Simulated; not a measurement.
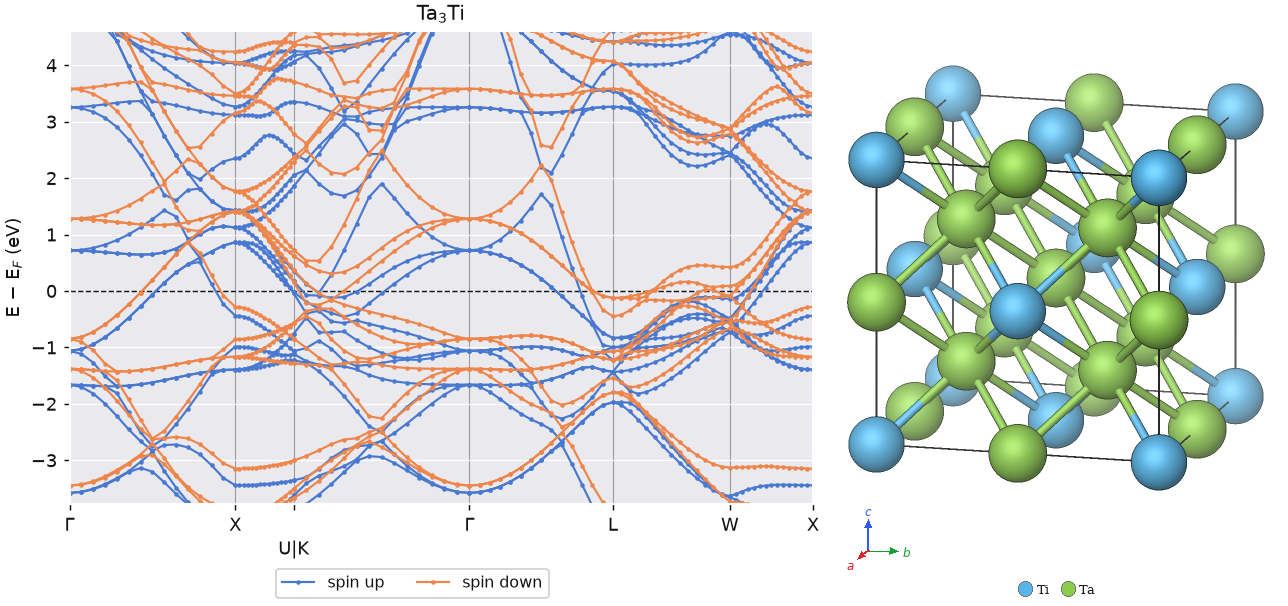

Band structure, beside the structure. Energies are counted from the Fermi level.

System: Ta3Ti, space group Fm-3m, 4 atoms in the cell.

```yaml
crystal:
  lattice:
    - [0.00000, 3.30050, 3.30050]
    - [3.30050, 0.00000, 3.30050]
    - [3.30050, 3.30050, 0.00000]
  atoms:
    - { symbol: Ti, position: [0.00000, 0.00000, 0.00000] }
    - { symbol: Ta, position: [0.25000, 0.25000, 0.25000] }
    - { symbol: Ta, position: [0.75000, 0.75000, 0.75000] }
    - { symbol: Ta, position: [0.50000, 0.50000, 0.50000] }
```

Computed with an electronic-structure code: DFT r2SCAN, scalar-relativistic, plane waves, PAW, spin-polarised, 12×12×12 k mesh, 500 eV cutoff.

Q: Metal, semiconductor or insulator?

A: A metal: 5 spin-up and 5 spin-down bands cross the Fermi level along this path.

Q: Which levels at L lie nearest to the Fermi level?

A: At L the nearest levels lie 0.12 eV below and 3.26 eV above the Fermi level.

The run may have settled in a state above the lowest, so this need not be the ground state. The structure is an invented one, so it need not be a known or stable phase. Spin-orbit coupling is left out, which matters for Ta.

Timing: the r2SCAN single point behind this (4 atoms in its input) took 3.7 min (wall time) on one thread of Arm Neoverse V1, with a peak memory of 0.79 GiB. The command was `dft run input.yaml --threads 1 --pin off --max-ram 2560MiB --backend cpu --events-out ev --progress --plain --runs-dir out`. The host was shared, so the time is rough. The program was a development build.
